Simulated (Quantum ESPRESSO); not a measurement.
# BRh (P6_3/mmc): the B K absorption edge, part 3 of 5

Aim: the near-edge shape at the B K edge of BRh (P6_3/mmc), and what the core hole does to it.

Quantum ESPRESSO 7.5; X-ray absorption near-edge structure, plane-wave PAW PBEsol, one-electron final states by a Lanczos continued fraction.

So far. Step 2 (The field without a hole): The mesh shows no gap, so the system is treated as a metal and the core electron is put at the Fermi level (neutral cell). Step 3 (Spectrum without a core hole, B atom 3): Main maxima below 24 eV (height): 1.1 eV (0.89), 2.5 eV (1.06), 5.6 eV (1.40), 9.5 eV (1.13), 11.8 eV (2.05) and 12.4 eV (2.06). A K edge sees empty p states on the absorber.

## (8) Spectrum with XCH, B atom 3

The Lanczos recursion gives the spectrum without computing empty bands; each polarisation needs a run of its own on the full k mesh. xe0 is set between filled and empty states, and states below it are cut, here at the Fermi level, which holds the excited electron. The file of filecore holds the core orbital, taken from the hole-free data set.

xspectra.in

```
&input_xspectra
   calculation='xanes_dipole', edge='K'
   prefix='x', outdir='tmp', xiabs=2, xe0=19.8558
   xonly_plot=.false., x_save_file='xanes.sav'
   xniter=3000, xcheck_conv=20, xerror=0.005
   xcoordcrys=.false., xepsilon(1)=1, xepsilon(2)=0, xepsilon(3)=0
/
&plot
   xnepoint=413, xemin=-10, xemax=45, terminator=.true., cut_occ_states=.true.
   xgamma=0.4
/
&pseudos
   filecore='../B.wfc'
/
&cut_occ
   cut_desmooth=0.1, cut_stepl=0.05, cut_stepu=0.05, cut_ierror=1e-5
/
6 6 6 0 0 0
```

xspectra_1.in, as its differences from xspectra.in of step 8:

```diff
@@ -5,3 +5,3 @@
    xniter=3000, xcheck_conv=20, xerror=0.005
-   xcoordcrys=.false., xepsilon(1)=1, xepsilon(2)=0, xepsilon(3)=0
+   xcoordcrys=.false., xepsilon(1)=0, xepsilon(2)=0, xepsilon(3)=1
 /
```

The run is started by

```sh
> OMP_NUM_THREADS=1 mpirun --oversubscribe --bind-to none -np 4 xspectra.x -nk 4 -in xspectra.in > xspectra.out
```

Output:

```text
     [... banner and references ...]
Reading input_file

     calculation: xanes_dipole

     xepsilon  [cartesian coordinates]:   1.000000   0.000000   0.000000

     xonly_plot: FALSE
        => complete calculation: Lanczos + spectrum plot

     filecore (core-wavefunction file): ../B.wfc

     main plot parameters:
        cut_occ_states: TRUE
        gamma_mode:  constant
        -> using xgamma [eV]:  0.40
        xemin [eV]: -10.00
        xemax [eV]:  45.00
        xnepoint:  413
        xe0 [eV]:  19.855800 (energy zero read in input file)

     WARNING: variable ef_r is obsolete

                      Reading SCF save directory: x.save

     tmp/x.save/

     Exchange-correlation= PBESOL
                           (   1   4  10   8   0   0   0)

     G-vector sticks info

     negative rho (up, down):  5.729E-04 0.000E+00

                           Getting the Fermi energy

     From SCF save directory:
        ehomo [eV]:   20.2179 (highest occupied level)
        elumo [eV]:   20.2226 (lowest occupied level)
        ef    [eV]:   20.2179

     -> ef (in eV) will be written in x_save_file

                           Energy zero of the spectrum

     -> ef will NOT be used as energy zero of the spectrum
       (because xe0 read in input file)

     G-vector sticks info

     bravais-lattice index     =            0
     lattice parameter (alat)  =      10.0314  a.u.
     unit-cell volume          =     818.9459 (a.u.)^3
     number of atoms/cell      =           12
     number of atomic types    =            3
     number of electrons       =       121.00
     number of Kohn-Sham states=           75
     kinetic-energy cutoff     =      56.0000  Ry
     charge density cutoff     =     400.0000  Ry
     Exchange-correlation= PBESOL
                           (   1   4  10   8   0   0   0)

     celldm(1)=  10.031445  celldm(2)=   0.000000  celldm(3)=   0.000000
     celldm(4)=   0.000000  celldm(5)=   0.000000  celldm(6)=   0.000000

     crystal axes: (cart. coord. in units of alat)
               a(1) = (   0.636173   0.000000   0.771546 )
               a(2) = (  -0.318087   0.550942   0.771546 )
               a(3) = (  -0.318087  -0.550942   0.771546 )

     reciprocal axes: (cart. coord. in units 2 pi/alat)
               b(1) = (  1.047932 -0.000000  0.432033 )
               b(2) = ( -0.523966  0.907536  0.432033 )
               b(3) = ( -0.523966 -0.907536  0.432033 )

     PseudoPot. #1 for Rh:     Pseudo is Projector augmented-wave + core cor, Zval = 17.0

     ../pp/B.pbesol-n-kjpaw-1sch.UPF
     Pseudo is Projector augmented-wave + core cor, Zval =  4.0
     Shape of augmentation charge: PSQ
     Using radial grid of 1059 points,  4 beta functions with:
                l(1) =   0
                l(2) =   0
                l(3) =   1
                l(4) =   1
     Q(r) pseudized with 0 coefficients

     ../pp/B.pbesol-n-kjpaw.UPF
     Pseudo is Projector augmented-wave + core cor, Zval =  3.0
     Shape of augmentation charge: PSQ
     Using radial grid of 1059 points,  4 beta functions with:
                l(1) =   0
                l(2) =   0
                l(3) =   1
                l(4) =   1
     Q(r) pseudized with 0 coefficients

     atomic species   valence    mass     pseudopotential
     Rh               17.00     1.00000     Rh( 1.00)
     B0                4.00     1.00000     B ( 1.00)
     B                 3.00     1.00000     B ( 1.00)

      6 Sym. Ops., with inversion, found

   Cartesian axes

     site n.     atom                  positions (alat units)
         1        Rh     tau(   1) = (  -0.3180867  -0.1836474   0.9644327  )
         2        Rh     tau(   2) = (   0.0000000   0.3672949   0.9644327  )
         3        Rh     tau(   3) = (   0.3180867  -0.1836474   0.9644327  )
         4        Rh     tau(   4) = (  -0.0000000  -0.3672949   1.3502058  )
         5        Rh     tau(   5) = (   0.3180867   0.1836474   1.3502058  )
         6        Rh     tau(   6) = (  -0.3180867   0.1836474   1.3502058  )
[...]
9        B      tau(   9) = (  -0.0000000  -0.0000000   1.9288654  )
        10        B      tau(  10) = (   0.0000000   0.0000000   0.0000000  )
        11        B      tau(  11) = (  -0.0000000  -0.0000000   0.7715461  )
        12        B      tau(  12) = (   0.0000000   0.0000000   1.5430923  )

     number of k points=   216  Marzari-Vanderbilt smearing, width (Ry)=  0.0150

     Number of k-points >= 100: set verbosity='high' to print them.

     Dense  grid:   110491 G-vectors     FFT dimensions: (  72,  72,  72)

     Smooth grid:    46363 G-vectors     FFT dimensions: (  48,  48,  48)

     The potential is recalculated from file :
     tmp/x.save/charge-density

     negative rho (up, down):  5.729E-04 0.000E+00
     Starting wfcs are   84 atomic wfcs
     Checking if some PAW data can be deallocated...

               Reading core wavefunction file for the absorbing atom

     ../B.wfc successfully read

                              Attributing the PAW radii
                     for the absorbing atom [units: Bohr radius]

        PAW proj 1: r_paw(l= 0)= 1.80  (1.5*r_cut)
        PAW proj 2: r_paw(l= 0)= 1.80  (1.5*r_cut)
        PAW proj 3: r_paw(l= 1)= 2.10  (1.5*r_cut)
        PAW proj 4: r_paw(l= 1)= 2.10  (1.5*r_cut)

        NB: The calculation will not necessary use all these r_paw values.
            - For a edge in the electric-dipole approximation,
              only the r_paw(l=1) values are used.
            - For a K edge in the electric-quadrupole approximation,
              only the r_paw(l=2) values are used.

            - For a L2 or L3 edge in the electric-quadrupole approximation,

              all projectors (s, p and d) are used.

                          Starting XANES calculation
                     in the electric dipole approximation

     Method of calculation based on the Lanczos recursion algorithm
        - STEP 1: Construction of a kpoint-dependent Lanczos basis,
          in which the Hamiltonian is tridiagonal (each 'iter'
          corresponds to the calculation of one more Lanczos vector)
        - STEP 2: Calculation of the cross-section as a continued fraction
          averaged over the k-points.

     ... Begin STEP 1 ...

        Radial transition matrix element(s) used in the calculation of the
        initial vector of the Lanczos basis (|tilde{phi}_abs> normalized)
        | For PAW proj. (l=1) #1: radial matrix element =   0.295362139
        | For PAW proj. (l=1) #2: radial matrix element =   0.369039312

NB: the    54 k-point are not all listed below because npool=  4
        |-------------------------------------------------------------
        ! k-point #     1:  ( 0.0000,  0.0000,  0.0000),  0.0093,   1
        |-------------------------------------------------------------
 okvan= T
        |   Norm of the initial Lanczos vector: 0.20673143E+00
        |   Estimated error at iter     20:   1.00579577
        |   Estimated error at iter     40:   0.65789020
        |   Estimated error at iter     60:   0.60255965
        |   Estimated error at iter     80:   0.38201720
        |   Estimated error at iter    100:   0.09889324
[...]
!   => CONVERGED at iter    180 with error=  0.00038785
        |-------------------------------------------------------------
        ! k-point #     2:  (-0.0873, -0.1513,  0.0720),  0.0093,   1
        |-------------------------------------------------------------
 okvan= T
        |   Norm of the initial Lanczos vector: 0.20673408E+00
[...]
!   => CONVERGED at iter    480 with error=  0.00264040
        |-------------------------------------------------------------
     [... 51 further k-points ...]
        ! k-point #    54:  (-0.4366, -0.4538,  0.5760),  0.0093,   1
        |-------------------------------------------------------------
 okvan= T
        |   Norm of the initial Lanczos vector: 0.20673645E+00
[...]
|   Estimated error at iter    400:   0.01332509
        |   Estimated error at iter    420:   0.01358378
        |   Estimated error at iter    440:   0.01452388
        !   => CONVERGED at iter    460 with error=  0.00440966

     Results of STEP 1 successfully written in x_save_file
     x_save_file name:
     ->  xanes.sav
     x_save_file version:  2

     ... End STEP 1 ...

     ... Begin STEP 2 ...

     The spectrum is calculated using the following parameters:
        xe0 [eV]:   19.8558
        the occupied states are elimintate from the spectrum
        xemin [eV]: -10.00
        xemax [eV]:  45.00
        xnepoint:  413
        constant broadening parameter [eV]:    0.400
        Core level energy [eV]:  -188.0
         (from electron binding energy of neutral atoms in X-ray data booklet)

     Cross-section successfully written in xanes.dat

     ... End STEP 2 ...

                                END JOB XSpectra
```

The job ended after 3.6 min (4 MPI ranks of Intel Xeon 6975P-C (Granite Rapids), shared host; peak memory 0.2 GiB).

The B K spectrum, B atom 3, excited-electron core hole (neutral cell) (energy from the energy zero of the input (xe0, at the border of filled and empty states); intensity scaled to a mean of 1 over the first 20 eV; the points at xe0, where the cut of filled states can leave a spike, are interpolated; polarised curves are means over the symmetry-equivalent atoms):

| E (eV) | isotropic | ε ⊥ c | ε ∥ c |
| --- | --- | --- | --- |
| -2.0 | 0.10 | 0.09 | 0.13 |
| -0.5 | 0.44 | 0.33 | 0.66 |
| 1.0 | 1.58 | 1.60 | 1.53 |
| 2.5 | 1.56 | 1.82 | 1.03 |
| 4.0 | 1.39 | 1.53 | 1.11 |
| 5.5 | 1.64 | 1.20 | 2.51 |
| 7.0 | 1.00 | 0.52 | 1.96 |
| 8.5 | 0.85 | 0.50 | 1.56 |
| 10.0 | 1.40 | 1.57 | 1.06 |
| 11.5 | 1.29 | 1.47 | 0.93 |
| 13.0 | 0.51 | 0.67 | 0.19 |
| 14.5 | 0.46 | 0.63 | 0.12 |
| 16.0 | 0.56 | 0.73 | 0.23 |
| 17.5 | 0.40 | 0.44 | 0.33 |
| 19.0 | 0.40 | 0.37 | 0.46 |
| 20.5 | 0.46 | 0.47 | 0.44 |
| 22.0 | 0.57 | 0.59 | 0.54 |
| 23.5 | 0.56 | 0.55 | 0.59 |
| 25.0 | 0.65 | 0.59 | 0.76 |
| 26.5 | 0.59 | 0.63 | 0.50 |
| 28.0 | 0.62 | 0.71 | 0.44 |
| 29.5 | 0.63 | 0.61 | 0.66 |
| 31.0 | 0.61 | 0.50 | 0.83 |

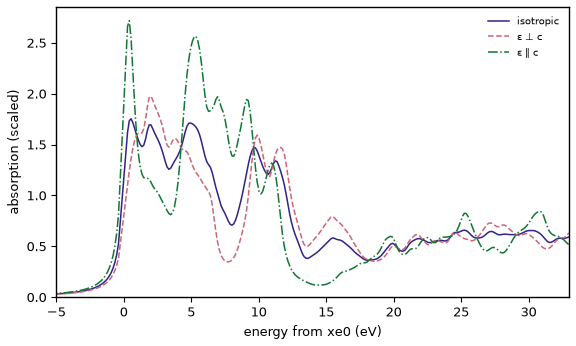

The B K edge, B atom 3, excited-electron core hole (neutral cell): main maxima at 0.5, 2.0 and 5.0 eV.

Main maxima below 24 eV (height): 0.5 eV (1.75), 2.0 eV (1.69), 5.0 eV (1.71), 9.8 eV (1.47), 11.2 eV (1.34) and 15.5 eV (0.58). 

The total-energy difference is 193.50 eV. One term is added: -5.59 eV, since the hole is spin-paired here and a spin-polarised one costs that much less in the free atom (computed apart). The photon energy is then 187.91 eV. The functional leaves an error in such absolute values: in the free atom PBEsol prices this hole 1.2 eV below PBE (computed apart), and PBE is itself good to a few eV.

## (9) Another broadening

The final state's lifetime shortens with energy, so measured features broaden above the edge; the saved Lanczos coefficients are redrawn with a width that grows.

xspectra_plot.in

```
&input_xspectra
   calculation='xanes_dipole', edge='K'
   prefix='x', outdir='tmp', xiabs=2, xe0=19.8558
   xonly_plot=.true., x_save_file='xanes.sav'
   xniter=3000, xcheck_conv=20, xerror=0.005
   xcoordcrys=.false., xepsilon(1)=1, xepsilon(2)=0, xepsilon(3)=0
/
&plot
   xnepoint=413, xemin=-10, xemax=45, terminator=.true., cut_occ_states=.true.
   gamma_mode='variable', gamma_energy(1)=4, gamma_energy(2)=25, gamma_value(1)=0.3, gamma_value(2)=2.5
/
&pseudos
   filecore='../B.wfc'
/
&cut_occ
   cut_desmooth=0.1, cut_stepl=0.05, cut_stepu=0.05, cut_ierror=1e-5
/
6 6 6 0 0 0
```

The run is started by

```sh
> OMP_NUM_THREADS=1 xspectra.x -in xspectra_plot.in > xspectra_plot.out
```

Output:

```text
     [... banner and references ...]
Reading input_file
     -------------------------------------------------------------------------

     calculation: xanes_dipole

     xonly_plot: TRUE
        => only the spectrum plot

     main plot parameters:
        cut_occ_states: TRUE
        gamma_mode:  variable
        -> first, constant up to point ( 4.00, 0.30) [eV]
        -> then, linear up to point (25.00, 2.50) [eV]
        -> finally, constant up to xemax
        xemin [eV]: -10.00
        xemax [eV]:  45.00
        xnepoint:  413
[...]
xemin [eV]: -10.00
        xemax [eV]:  45.00
        xnepoint:  413
        energy-dependent broadening parameter:
         -> first, constant up to point ( 4.00, 0.30) [eV]
         -> then, linear up to point (25.00, 2.50) [eV]
         -> finally, constant up to xemax
        Core level energy [eV]:  -188.0
         (from electron binding energy of neutral atoms in X-ray data booklet)

     Cross-section successfully written in xanes.dat

     -------------------------------------------------------------------------
                                END JOB XSpectra
     -------------------------------------------------------------------------
[key lines of the parts left out:]
Fermi level [eV]:  20.2179
```

Wall time 5.5 s (1 MPI rank); peak memory 0.05 GiB.

With a Lorentzian half width 0.3 eV up to 4 eV, rising linearly to 2.5 eV at 25 eV, the maxima are 0.4 eV (1.91), 1.9 eV (1.77), 4.8 eV (1.69) and 9.8 eV (1.21).

## (10) Spectrum with XCH, other settings, B atom 3

Another set-up is tried: xgamma from sound to 0.05.

xspectra.in: that of step 8 with these lines changed.

```diff
@@ -8,4 +8,4 @@
 &plot
-   xnepoint=413, xemin=-10, xemax=45, terminator=.true., cut_occ_states=.true.
-   xgamma=0.4
+   xnepoint=441, xemin=-10, xemax=45, terminator=.true., cut_occ_states=.true.
+   xgamma=0.05
 /
@@ -17,2 +17,2 @@
 /
-6 6 6 0 0 0
+3 3 3 0 0 0
```

The run is started by

```sh
> OMP_NUM_THREADS=1 mpirun --oversubscribe --bind-to none -np 4 xspectra.x -nk 4 -in xspectra.in > xspectra.out
```

Output:

```text
     [... banner and references ...]
Reading input_file

     calculation: xanes_dipole

     xepsilon  [cartesian coordinates]:   1.000000   0.000000   0.000000

     xonly_plot: FALSE
        => complete calculation: Lanczos + spectrum plot

     filecore (core-wavefunction file): ../B.wfc

     main plot parameters:
        cut_occ_states: TRUE
        gamma_mode:  constant
        -> using xgamma [eV]:  0.05
        xemin [eV]: -10.00
        xemax [eV]:  45.00
        xnepoint:  441
        xe0 [eV]:  19.855800 (energy zero read in input file)

[...]
Results of STEP 1 successfully written in x_save_file
     x_save_file name:
     ->  xanes.sav
     x_save_file version:  2

     ... End STEP 1 ...

     ... Begin STEP 2 ...

     The spectrum is calculated using the following parameters:
        xe0 [eV]:   19.8558
        the occupied states are elimintate from the spectrum
        xemin [eV]: -10.00
        xemax [eV]:  45.00
        xnepoint:  441
        constant broadening parameter [eV]:    0.050
        Core level energy [eV]:  -188.0
         (from electron binding energy of neutral atoms in X-ray data booklet)

     Cross-section successfully written in xanes.dat

     ... End STEP 2 ...

                                END JOB XSpectra
```

It took 60 s on 4 MPI ranks; peak memory 0.19 GiB; 3.9 min of CPU time.

The run finished. A setting was moved off its sound value on purpose, so it serves as a test and not as the result.

The fault put into the input: the broadening is far too small for the k mesh.

Against the first run the r.m.s. difference is 54 %. Another feature, at 4.8 eV (4.83), becomes the highest below 16 eV; the one at 0.5 eV (1.75) is now at 0.5 eV (3.85).

| E (eV) | first run | this run |
| --- | --- | --- |
| -2.0 | 0.10 | 0.01 |
| -0.5 | 0.44 | 0.07 |
| 1.0 | 1.58 | 0.39 |
| 2.5 | 1.56 | 2.01 |
| 4.0 | 1.39 | 1.06 |
| 5.5 | 1.64 | 2.03 |
| 7.0 | 1.00 | 1.63 |
| 8.5 | 0.85 | 0.22 |
| 10.0 | 1.40 | 0.96 |
| 11.5 | 1.29 | 1.26 |
| 13.0 | 0.51 | 1.10 |
| 14.5 | 0.46 | 0.69 |
| 16.0 | 0.56 | 0.64 |
| 17.5 | 0.40 | 0.22 |
| 19.0 | 0.40 | 0.06 |
| 20.5 | 0.46 | 0.22 |
| 22.0 | 0.57 | 0.33 |
| 23.5 | 0.56 | 0.15 |
| 25.0 | 0.65 | 0.51 |
| 26.5 | 0.59 | 0.88 |
| 28.0 | 0.62 | 0.53 |
| 29.5 | 0.63 | 0.23 |
| 31.0 | 0.61 | 0.78 |

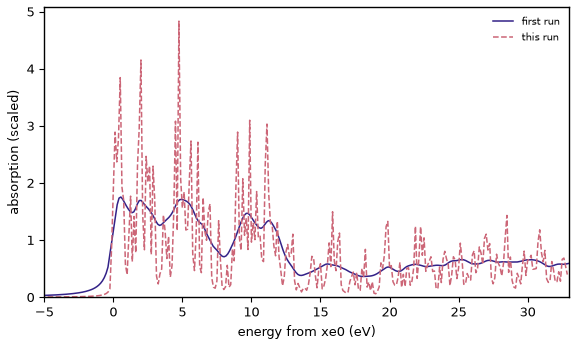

This run beside the first core-hole run.

(Continued in part 4 of 5.)

[Banner, clock and machine lines of the logs are left out without a mark of their own.]

[Logs are printed without paths, hosts, clocks, repeated set-up lines and the standing remarks that a program may print on its own settings, such as how far it seeks lower states.]

[Hosts, paths, dates, database ids (printed as entryN), source tags and the programs' standing remarks are cut or masked in the printed files.]

[Lists of maxima count a maximum above −3 eV only where it reaches 4 % of the highest in the window and stands out from its surroundings by 2 % of it (1.5 % where it reaches 55 %); shoulders and weaker maxima are passed over, and of the rest the first, up to two pre-edge ones and the few strongest are named.]
